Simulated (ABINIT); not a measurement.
# Electron bands of CsCaH₃

CsCaH₃ in the cubic space group Pm3̄m, a = 4.621 Å. These bands were calculated in ABINIT with the LDA functional (a plane-wave cutoff of 844 eV). Dots are the computed points. Zero is the top of the valence band.

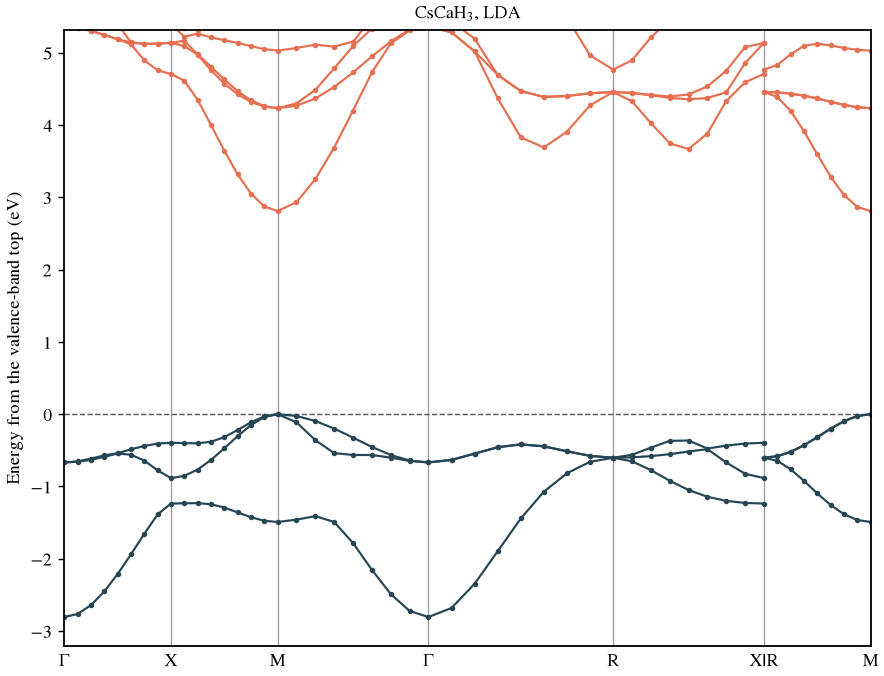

## Exercises

1. Where on the path is the highest filled state?
2. Where does the lowest empty state lie?
3. Is the gap on this path direct, and how large is it?

## Answers

1. At M.
2. At M.
3. Direct, 2.81 eV.

Gaps from LDA tend to fall short of measured ones, often by a third or more. Spin–orbit coupling isn't included. The run says nothing on whether this crystal structure is the stable one.

Measured cost of this study's runs, whether or not they are used above (ABINIT, LDA, CsCaH3, 5 atoms, cutoff 31 Ha), all on 1 thread of Arm Neoverse V1, shared host:

| run | k-mesh | wall time |
| --- | --- | --- |
| SCF | 4×4×4 | 28 s |
| bands | – | 1.9 min |

Each time is that of one step. Some steps read the files of earlier runs, which need not all be listed here.
